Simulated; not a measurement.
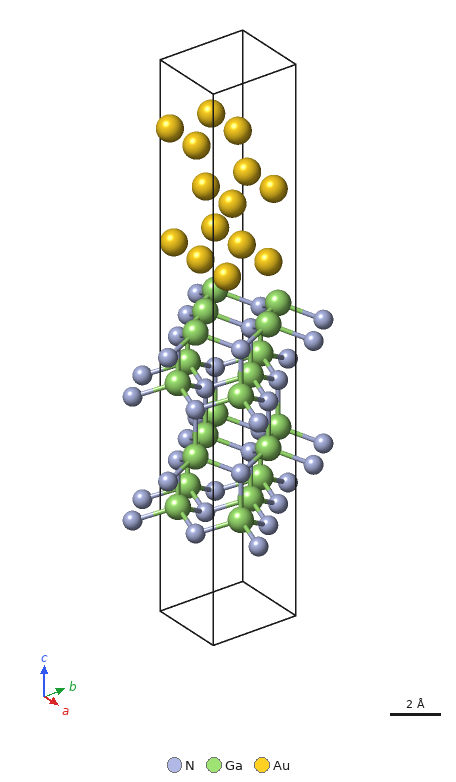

*The structure as given in the input (ball-and-stick view of the cell of the calculation, with the vacuum cut short, seen slightly off an axis; bonded neighbours outside the cell are drawn too).*

**GaAuN: geometry relaxation (part 1 of 4)**

The run: geometry relaxation of GaAuN (interface cell, 36 atoms in the cell). Method and program: DFT PBE, scalar-relativistic, plane waves, PAW, no spin polarisation.

The structure derives from an entry of the Crystallography Open Database. It belongs to a series of runs on one base structure; here: film shifted by (0, 0) in the plane.

**The input**
```yaml
crystal:
  lattice:
    - [5.5744824363, 0.0, 0.0]
    - [-2.7872412181, 4.8276434027, 0.0]
    - [0.0, 0.0, 31.342774132]
  atoms:
    - { symbol: "N", position: [0.3333333333, 0.3333333333, 0.2392896037] }
    - { symbol: "N", position: [0.6666666667, 0.0, 0.2392896037] }
    - { symbol: "N", position: [0.0, 0.6666666667, 0.2392896037] }
    - { symbol: Ga, position: [0.0, 0.3333333333, 0.2599091448] }
    - { symbol: Ga, position: [0.3333333333, 0.0, 0.2599091448] }
    - { symbol: Ga, position: [0.6666666667, 0.6666666667, 0.2599091448] }
    - { symbol: "N", position: [0.0, 0.3333333333, 0.3229297822] }
    - { symbol: "N", position: [0.3333333333, 0.0, 0.3229297822] }
    - { symbol: "N", position: [0.6666666667, 0.6666666667, 0.3229297822] }
    - { symbol: Ga, position: [0.3333333333, 0.3333333333, 0.3435493234] }
    - { symbol: Ga, position: [0.6666666667, 0.0, 0.3435493234] }
    - { symbol: Ga, position: [0.0, 0.6666666667, 0.3435493234] }
    - { symbol: "N", position: [0.3333333333, 0.3333333333, 0.4065699608] }
    - { symbol: "N", position: [0.6666666667, 0.0, 0.4065699608] }
    - { symbol: "N", position: [0.0, 0.6666666667, 0.4065699608] }
    - { symbol: Ga, position: [0.0, 0.3333333333, 0.427189502] }
    - { symbol: Ga, position: [0.3333333333, 0.0, 0.427189502] }
    - { symbol: Ga, position: [0.6666666667, 0.6666666667, 0.427189502] }
    - { symbol: "N", position: [0.0, 0.3333333333, 0.4902101393] }
    - { symbol: "N", position: [0.3333333333, 0.0, 0.4902101393] }
    - { symbol: "N", position: [0.6666666667, 0.6666666667, 0.4902101393] }
    - { symbol: Ga, position: [0.3333333333, 0.3333333333, 0.5108296805] }
    - { symbol: Ga, position: [0.6666666667, 0.0, 0.5108296805] }
    - { symbol: Ga, position: [0.0, 0.6666666667, 0.5108296805] }
    - { symbol: Au, position: [0.0, 0.6666666667, 0.595059621] }
    - { symbol: Au, position: [0.5, 0.6666666667, 0.595059621] }
    - { symbol: Au, position: [0.0, 0.1666666667, 0.595059621] }
    - { symbol: Au, position: [0.5, 0.1666666667, 0.595059621] }
    - { symbol: Au, position: [0.8177146072, 0.8489520595, 0.6778850087] }
    - { symbol: Au, position: [0.3177146072, 0.8489520595, 0.6778850087] }
    - { symbol: Au, position: [0.8177146072, 0.3489520595, 0.6778850087] }
    - { symbol: Au, position: [0.3177146072, 0.3489520595, 0.6778850087] }
    - { symbol: Au, position: [0.6354292144, 0.0312374523, 0.7607103963] }
    - { symbol: Au, position: [0.1354292144, 0.0312374523, 0.7607103963] }
    - { symbol: Au, position: [0.6354292144, 0.5312374523, 0.7607103963] }
    - { symbol: Au, position: [0.1354292144, 0.5312374523, 0.7607103963] }
basis:
  ecutwfc: 420
kpoints:
  mp_grid: { grid: [9, 9, 1] }
hamiltonian:
  xc: pbe
scf:
  occupations: { method: gaussian, width: 0.1 }
output:
  forces: true
  eigenvalues: true
  populations: true
  write_density: true
  write_potential: true
  elf: true
  volumetric_format: npy
relax:
  adjacent_minimum: "off"
  f_tol: 0.03
  max_steps: 70
efield:
  axis: 3
  dipole_correction: true
  ramp_width: 0.04
```

Run as:
```bash
dft run input.yaml --threads 8 --pin off --max-ram 20480MiB --backend cpu --events-out ev --progress --plain --runs-dir out
```

**Output**
```
Engine: dft, x86_64-unknown-linux-gnu
Pseudopotentials: kind: paw
Pseudopotential: N, paw, valence charge 5, recommended cutoff 420 eV (normal), N.paw
Pseudopotential: Ga, paw, valence charge 13, recommended cutoff 420 eV (normal), Ga.paw
Pseudopotential: Au, paw, valence charge 19, recommended cutoff 420 eV (normal), Au.paw
Functional definition: PBE
  parameter kappa = 0.804
  parameter beta = 0.06672455060314922
  exchange = pbe_x(kappa = kappa, mu = beta*pi^2/3)
  correlation = pbe_c(beta = beta)
Crystal: 36 atoms, lattice volume = 843.485 Å³
Basis set: ecut = 420 eV, 16593 PW (Γ), exchange–correlation on 80×80×432 points (8 copies of the dense FFT grid, shifted against one another)
Bands: 267, of which v1, the nominal top of the filled ones, is band 222 counted from 1 (221 counted from 0)
Symmetry: 1 space group operations
Space group: P1 (ITA 1), of the structure as read, at distance tolerance 9.4e-5 Å
k-points: 41 of 81 (time reversal used)
Non-local potential: N, projectors of the file, l = 0: 2, l = 1: 2, l = 2: 1
Non-local potential: Ga, projectors of the file, l = 0: 2, l = 1: 2, l = 2: 3, l = 3: 1
Non-local potential: Au, projectors of the file, l = 0: 3, l = 1: 2, l = 2: 2, l = 3: 1
PAW form: soft (Blöchl's): semilocal exchange-correlation on the pseudo side does not see the compensation charge
PAW one-centre angular grid: N, 110 points (default); XC on 64 Gauss nodes
PAW one-centre angular grid: Ga, 590 points (default); XC on 64 Gauss nodes
PAW one-centre angular grid: Au, 590 points (default); XC on 64 Gauss nodes
Initial density: superposition of atomic densities (neutral atoms: chi_scale 0, normalization atom), corrected by the library's trained network
Initial wavefunctions: pseudopotential atomic-orbital guess
Functional: x = pbe(κ = 0.804, μ = 0.2195149727645171), c = pbe(β = 0.06672455060314922)
SCF iter   1: F=—  HF=-207798.395518 eV  |F-HF|=—  |Δ(HF+E_count)|=         —  Δρ=3.77e-3  dr2=2.08e0  ethr=1.77e-3  p=0.392 e·Å  D=8.41e-2 V/Å  ΔV_dip=-2.64 eV  dr2_dipole=1.79e0  V_vac-E_F(+/−)=4.76/7.39 eV  ⟨swp⟩=6.5  Hψ=42207  notcnv=0  defer=1080
efield: sawtooth ramp at fractional position 0.9800 (placed from the atoms, in the widest stretch of the axis that holds none; the zero of the levels goes with the place), width 0.0400; the density the first Hamiltonian is built on has a dipole p = 0.392 e·Å; the dipole correction subtracts the counter field D = 8.41e-2 V/Å, which shifts the + side's vacuum level by -2.64 eV against the − side's; the planar-averaged density in the ramp window peaks in size at 6.3e-5 e/Å³
preconditioner: auto → LDOS  [metal: Δε(μ)=0.006 eV  Ē_g=13.252 eV  σ=0.100 eV  W_gap=0.04  n_scr=204 (ndim 8)  ℏωp=23.9 eV  f_vac=0.389  D(μ)=24.50/eV (n_scr^D=166)  β→1.0]
SCF iter   2: F=—  HF=-207798.596351 eV  |F-HF|=—  |Δ(HF+E_count)|=   2.01e-1  Δρ=6.47e-3  dr2=7.42e0  ethr=4.68e-4  p=0.263 e·Å  D=5.64e-2 V/Å  ΔV_dip=-1.77 eV  dr2_dipole=2.06e0  V_vac-E_F(+/−)=5.74/7.51 eV  ⟨swp⟩=2.0  Hψ=14365  notcnv=0  defer=1462  recentre
SCF iter   3: F=—  HF=-207798.352108 eV  |F-HF|=—  |Δ(HF+E_count)|=   2.44e-1  Δρ=2.01e-3  dr2=4.23e-1  ethr=4.68e-4  p=0.346 e·Å  D=7.42e-2 V/Å  ΔV_dip=-2.33 eV  dr2_dipole=4.16e-1  V_vac-E_F(+/−)=5.13/7.45 eV  ⟨swp⟩=2.0  Hψ=11240  notcnv=0  defer=1454
SCF iter   4: F=—  HF=-207798.343714 eV  |F-HF|=—  |Δ(HF+E_count)|=   8.39e-3  Δρ=1.08e-3  dr2=4.68e-2  ethr=9.52e-5  p=0.330 e·Å  D=7.08e-2 V/Å  ΔV_dip=-2.22 eV  dr2_dipole=6.14e-4  V_vac-E_F(+/−)=5.28/7.50 eV  ⟨swp⟩=1.0  Hψ=12580  notcnv=0  defer=1258
SCF iter   5: F=—  HF=-207798.339694 eV  |F-HF|=—  |Δ(HF+E_count)|=   4.02e-3  Δρ=7.96e-4  dr2=2.24e-2  ethr=1.05e-5  p=0.317 e·Å  D=6.81e-2 V/Å  ΔV_dip=-2.13 eV  dr2_dipole=4.07e-4  V_vac-E_F(+/−)=5.38/7.51 eV  ⟨swp⟩=2.0  Hψ=11280  notcnv=0  defer=1258
SCF iter   6: F=—  HF=-207798.341468 eV  |F-HF|=—  |Δ(HF+E_count)|=   1.77e-3  Δρ=8.08e-4  dr2=1.79e-2  ethr=5.05e-6  p=0.320 e·Å  D=6.86e-2 V/Å  ΔV_dip=-2.15 eV  dr2_dipole=5.81e-3  V_vac-E_F(+/−)=5.36/7.51 eV  ⟨swp⟩=2.0  Hψ=16232  notcnv=0  defer=1259
SCF iter   7: F=—  HF=-207798.340566 eV  |F-HF|=—  |Δ(HF+E_count)|=   9.02e-4  Δρ=4.73e-4  dr2=7.70e-3  ethr=4.02e-6  p=0.316 e·Å  D=6.79e-2 V/Å  ΔV_dip=-2.13 eV  dr2_dipole=8.82e-5  V_vac-E_F(+/−)=5.39/7.52 eV  ⟨swp⟩=2.0  Hψ=15465  notcnv=0  defer=1259
SCF iter   8: F=—  HF=-207798.340231 eV  |F-HF|=—  |Δ(HF+E_count)|=   3.35e-4  Δρ=2.94e-4  dr2=2.02e-3  ethr=1.73e-6  p=0.319 e·Å  D=6.85e-2 V/Å  ΔV_dip=-2.15 eV  dr2_dipole=2.82e-5  V_vac-E_F(+/−)=5.37/7.52 eV  ⟨swp⟩=2.0  Hψ=13208  notcnv=0  defer=1259
SCF iter   9: F=—  HF=-207798.340118 eV  |F-HF|=—  |Δ(HF+E_count)|=   1.13e-4  Δρ=1.61e-4  dr2=4.00e-4  ethr=4.55e-7  p=0.319 e·Å  D=6.83e-2 V/Å  ΔV_dip=-2.14 eV  dr2_dipole=1.56e-5  V_vac-E_F(+/−)=5.37/7.51 eV  ⟨swp⟩=2.0  Hψ=15803  notcnv=0  defer=1259
SCF iter  10: F=—  HF=-207798.340115 eV  |F-HF|=—  |Δ(HF+E_count)|=   3.18e-6  Δρ=1.19e-4  dr2=2.22e-4  ethr=9.01e-8  p=0.318 e·Å  D=6.82e-2 V/Å  ΔV_dip=-2.14 eV  dr2_dipole=4.53e-6  V_vac-E_F(+/−)=5.37/7.51 eV  ⟨swp⟩=2.0  Hψ=15800  notcnv=0  defer=1260
SCF iter  11: F=—  HF=-207798.340108 eV  |F-HF|=—  |Δ(HF+E_count)|=   6.79e-6  Δρ=8.70e-5  dr2=9.10e-5  ethr=5.01e-8  p=0.317 e·Å  D=6.81e-2 V/Å  ΔV_dip=-2.13 eV  dr2_dipole=2.31e-6  V_vac-E_F(+/−)=5.37/7.51 eV  ⟨swp⟩=2.0  Hψ=13502  notcnv=0  defer=1260
SCF iter  12: F=—  HF=-207798.340133 eV  |F-HF|=—  |Δ(HF+E_count)|=   2.49e-5  Δρ=5.50e-5  dr2=2.61e-5  ethr=2.05e-8  p=0.317 e·Å  D=6.79e-2 V/Å  ΔV_dip=-2.13 eV  dr2_dipole=1.82e-7  V_vac-E_F(+/−)=5.37/7.50 eV  ⟨swp⟩=2.0  Hψ=14656  notcnv=0  defer=1260
SCF iter  13: F=-207798.340138 eV  HF=-207798.340140 eV  |F-HF|=2.05e-6  |Δ(HF+E_count)|=   6.66e-6  Δρ=3.55e-5  dr2=1.55e-5  ethr=5.07e-9  p=0.316 e·Å  D=6.79e-2 V/Å  ΔV_dip=-2.13 eV  dr2_dipole=2.02e-6  V_vac-E_F(+/−)=5.37/7.50 eV  ⟨swp⟩=28.0  Hψ=139414  notcnv=0
SCF 1 converged in 13 iterations: F = -207798.340138 eV  dr2 = 1.55e-5
  greatest PAW one-centre occupation: 1.000 electrons in one spin orbital (limit 2), on the Au atom at site 24 (counted from 0), in its partial waves of l = 0
relax step   1: F+E_penalty+E_count = -207798.34013752 eV  Δ(F+E_penalty+E_count) = +0.000e0 eV  max|allowed force component| = 1.900e0 eV/Å  Δτ_max = 0.0000 Å  (13 SCF iters, dr2 threshold 2.25e-5 eV, accepted)
Initial density: handed on by an earlier stage of this run
Initial wavefunctions: those handed on with the density
iter 1 solved again at ethr=1.95e-4 eV; its pass at ethr=3.10e-3 eV (dr2=8.64e-1 eV) is discarded
SCF iter   1: F=—  HF=-207799.176492 eV  |F-HF|=—  |Δ(HF+E_count)|=         —  Δρ=8.48e-3  dr2=8.96e-1  ethr=1.95e-4  p=0.316 e·Å  D=6.79e-2 V/Å  ΔV_dip=-2.13 eV  dr2_dipole=2.44e-1  V_vac-E_F(+/−)=5.44/7.56 eV  ⟨swp⟩=1.2  Hψ=34217  notcnv=0  defer=1268
efield: sawtooth ramp at fractional position 0.9800 (handed on by an earlier solve), width 0.0400; the density the first Hamiltonian is built on has a dipole p = 0.316 e·Å; the dipole correction subtracts the counter field D = 6.79e-2 V/Å, which shifts the + side's vacuum level by -2.13 eV against the − side's; the planar-averaged density in the ramp window peaks in size at 1.0e-5 e/Å³
preconditioner: auto → LDOS  [metal: Δε(μ)=0.007 eV  Ē_g=13.321 eV  σ=0.100 eV  W_gap=0.04  n_scr=204 (ndim 8)  ℏωp=23.9 eV  f_vac=0.388  D(μ)=30.89/eV (n_scr^D=240)  β→1.0]
SCF iter   2: F=—  HF=-207799.145637 eV  |F-HF|=—  |Δ(HF+E_count)|=   3.09e-2  Δρ=8.74e-3  dr2=3.89e0  ethr=1.95e-4  p=0.319 e·Å  D=6.85e-2 V/Å  ΔV_dip=-2.15 eV  dr2_dipole=3.10e0  V_vac-E_F(+/−)=5.17/7.31 eV  ⟨swp⟩=3.0  Hψ=19429  notcnv=0  defer=1268  recentre
SCF iter   3: F=—  HF=-207799.015802 eV  |F-HF|=—  |Δ(HF+E_count)|=   1.30e-1  Δρ=1.70e-3  dr2=7.28e-2  ethr=1.95e-4  p=0.296 e·Å  D=6.35e-2 V/Å  ΔV_dip=-1.99 eV  dr2_dipole=5.28e-3  V_vac-E_F(+/−)=5.39/7.38 eV  ⟨swp⟩=2.0  Hψ=17067  notcnv=0  defer=1476
SCF iter   4: F=—  HF=-207799.011943 eV  |F-HF|=—  |Δ(HF+E_count)|=   3.86e-3  Δρ=1.24e-3  dr2=3.46e-2  ethr=1.64e-5  p=0.290 e·Å  D=6.22e-2 V/Å  ΔV_dip=-1.95 eV  dr2_dipole=4.80e-4  V_vac-E_F(+/−)=5.32/7.27 eV  ⟨swp⟩=2.1  Hψ=13776  notcnv=0  defer=1476
SCF iter   5: F=—  HF=-207799.008969 eV  |F-HF|=—  |Δ(HF+E_count)|=   2.97e-3  Δρ=9.01e-4  dr2=2.42e-2  ethr=7.80e-6  p=0.271 e·Å  D=5.82e-2 V/Å  ΔV_dip=-1.82 eV  dr2_dipole=9.30e-4  V_vac-E_F(+/−)=5.41/7.24 eV  ⟨swp⟩=2.4  Hψ=15925  notcnv=0  defer=1476
SCF iter   6: F=—  HF=-207799.008069 eV  |F-HF|=—  |Δ(HF+E_count)|=   9.00e-4  Δρ=7.27e-4  dr2=1.26e-2  ethr=5.45e-6  p=0.269 e·Å  D=5.76e-2 V/Å  ΔV_dip=-1.81 eV  dr2_dipole=4.49e-3  V_vac-E_F(+/−)=5.38/7.18 eV  ⟨swp⟩=2.0  Hψ=13854  notcnv=0  defer=1483
SCF iter   7: F=—  HF=-207799.008053 eV  |F-HF|=—  |Δ(HF+E_count)|=   1.51e-5  Δρ=5.76e-4  dr2=6.40e-3  ethr=2.83e-6  p=0.260 e·Å  D=5.58e-2 V/Å  ΔV_dip=-1.75 eV  dr2_dipole=1.44e-3  V_vac-E_F(+/−)=5.39/7.13 eV  ⟨swp⟩=2.0  Hψ=12318  notcnv=0  defer=1485
SCF iter   8: F=—  HF=-207799.008043 eV  |F-HF|=—  |Δ(HF+E_count)|=   1.03e-5  Δρ=4.32e-4  dr2=3.01e-3  ethr=1.44e-6  p=0.257 e·Å  D=5.51e-2 V/Å  ΔV_dip=-1.73 eV  dr2_dipole=8.29e-4  V_vac-E_F(+/−)=5.38/7.10 eV  ⟨swp⟩=2.0  Hψ=12745  notcnv=0  defer=1485
SCF iter   9: F=—  HF=-207799.008266 eV  |F-HF|=—  |Δ(HF+E_count)|=   2.23e-4  Δρ=2.98e-4  dr2=1.65e-3  ethr=6.79e-7  p=0.256 e·Å  D=5.50e-2 V/Å  ΔV_dip=-1.72 eV  dr2_dipole=5.59e-4  V_vac-E_F(+/−)=5.38/7.10 eV  ⟨swp⟩=2.0  Hψ=12273  notcnv=0  defer=1485
SCF iter  10: F=—  HF=-207799.008284 eV  |F-HF|=—  |Δ(HF+E_count)|=   1.77e-5  Δρ=1.51e-4  dr2=5.95e-4  ethr=3.71e-7  p=0.257 e·Å  D=5.51e-2 V/Å  ΔV_dip=-1.73 eV  dr2_dipole=1.74e-4  V_vac-E_F(+/−)=5.38/7.11 eV  ⟨swp⟩=2.0  Hψ=14824  notcnv=0  defer=1485
SCF iter  11: F=—  HF=-207799.008319 eV  |F-HF|=—  |Δ(HF+E_count)|=   3.54e-5  Δρ=7.48e-5  dr2=2.21e-4  ethr=1.34e-7  p=0.258 e·Å  D=5.53e-2 V/Å  ΔV_dip=-1.73 eV  dr2_dipole=7.55e-5  V_vac-E_F(+/−)=5.38/7.11 eV  ⟨swp⟩=2.0  Hψ=13834  notcnv=0  defer=1485
SCF iter  12: F=-207799.008283 eV  HF=-207799.008329 eV  |F-HF|=4.57e-5  |Δ(HF+E_count)|=   1.00e-5  Δρ=4.35e-5  dr2=5.09e-5  ethr=2.25e-8  p=0.259 e·Å  D=5.55e-2 V/Å  ΔV_dip=-1.74 eV  dr2_dipole=9.74e-6  V_vac-E_F(+/−)=5.38/7.12 eV  ⟨swp⟩=23.9  Hψ=128663  notcnv=0
SCF 2 converged in 12 iterations: F = -207799.008283 eV  dr2 = 5.09e-5
[... from here on the iterations of each SCF are left out, up to the last one ...]
relax step   2: F+E_penalty+E_count = -207799.00828322 eV  Δ(F+E_penalty+E_count) = -6.681e-1 eV  max|allowed force component| = 1.341e0 eV/Å  Δτ_max = 0.1950 Å  (12 SCF iters, dr2 threshold 1.00e-4 eV, accepted)
[... from here on the SCF iterations and repeated set-up lines of each step are left out, up to the last step ...]
SCF 3 converged in 10 iterations: F = -207799.407495 eV  dr2 = 8.43e-5
relax step   3: F+E_penalty+E_count = -207799.40749497 eV  Δ(F+E_penalty+E_count) = -3.992e-1 eV  max|allowed force component| = 4.782e-1 eV/Å  Δτ_max = 0.1475 Å  (10 SCF iters, dr2 threshold 1.00e-4 eV, accepted)
SCF 4 converged in 10 iterations: F = -207799.481303 eV  dr2 = 1.81e-5
relax step   4: F+E_penalty+E_count = -207799.48130342 eV  Δ(F+E_penalty+E_count) = -7.381e-2 eV  max|allowed force component| = 1.560e-1 eV/Å  Δτ_max = 0.0633 Å  (10 SCF iters, dr2 threshold 2.91e-5 eV, accepted)
SCF 5 converged in 11 iterations: F = -207799.490699 eV  dr2 = 1.05e-6
relax step   5: F+E_penalty+E_count = -207799.49069884 eV  Δ(F+E_penalty+E_count) = -9.395e-3 eV  max|allowed force component| = 7.822e-2 eV/Å  Δτ_max = 0.0478 Å  (11 SCF iters, dr2 threshold 2.59e-6 eV, accepted)
```

Time and hardware: the PBE relaxation behind this (36 atoms in its input) needed 20 min (wall time) on 8 threads of Intel Xeon Platinum 8488C (Sapphire Rapids), with a peak memory of 12 GiB. The host was shared, and the program was a development build.
